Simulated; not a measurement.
# Cs₂V₄O₉ seen along its three axes

Cs₂V₄O₉ in the tetragonal space group P4₂/m, with a = 5.727 Å and c = 15.246 Å. The picture shows the structure after relaxing cell and atoms with r²SCAN.

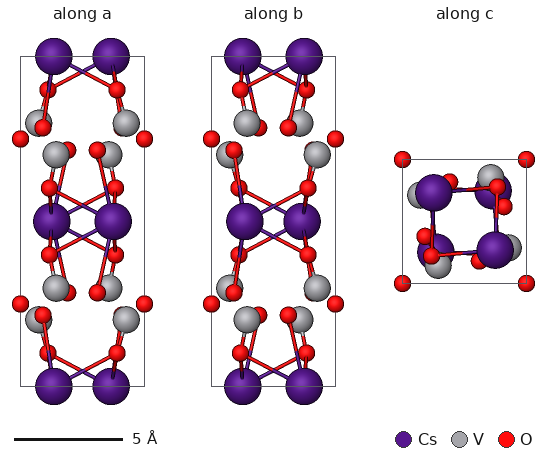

Down c the outline of the cell is a square, 5.73 Å on a side. The other two views show the cell's height c = 15.25 Å.

Atoms that lie behind one another merge in such a view: the 38 balls drawn show at 34 places down a, 34 places down b and 20 places down c.

Whether Cs₂V₄O₉ takes this structure at room conditions isn't tested here.

Run time: 43 min on 4 threads of Arm Neoverse N1, shared host (cell relaxation, r2SCAN, spin-polarised, Cs2V4O9, 30 atoms, k-mesh 7×7×3, cutoff 500 eV).
